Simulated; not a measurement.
# The crystal structure of Sn₇Ru₃

Sn₇Ru₃ (space group Im3̄m, No. 229), with a = 9.398 Å. The picture shows the structure after relaxing cell and atoms with r²SCAN.

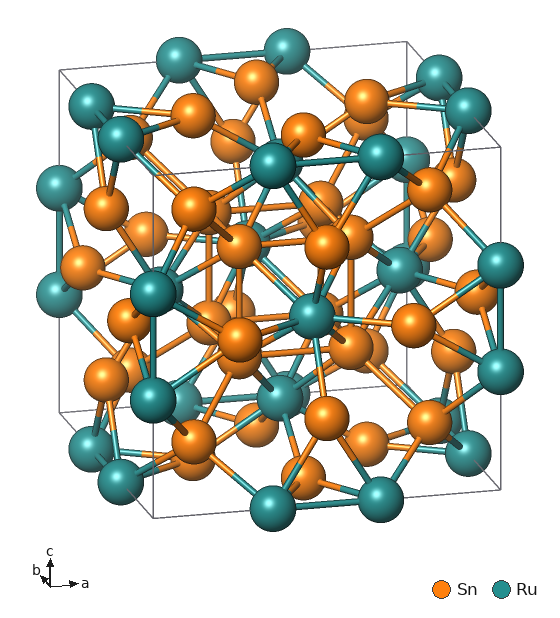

The frame is the conventional cell.

Of the 28 Sn atoms in the cell, 12 have four Ru neighbours, 2.77 Å away. The other 16 have four Sn and three Ru neighbours, three at 2.75 Å and four at 2.91–3.02 Å. Each Ru has eight Sn and one Ru neighbours, eight at 2.75–2.77 Å and one at 2.92 Å, at the corners of a distorted tricapped trigonal prism.

The conventional cell holds 4 formula units in 830.0 Å³, which makes a density of 9.08 g/cm³. The run says nothing on whether this crystal structure is the stable one.

Run time: 2 min on 4 threads of Arm Neoverse V2, shared host (cell relaxation, r2SCAN, Sn7Ru3, 20 atoms, k-mesh 6×6×6, cutoff 500 eV).
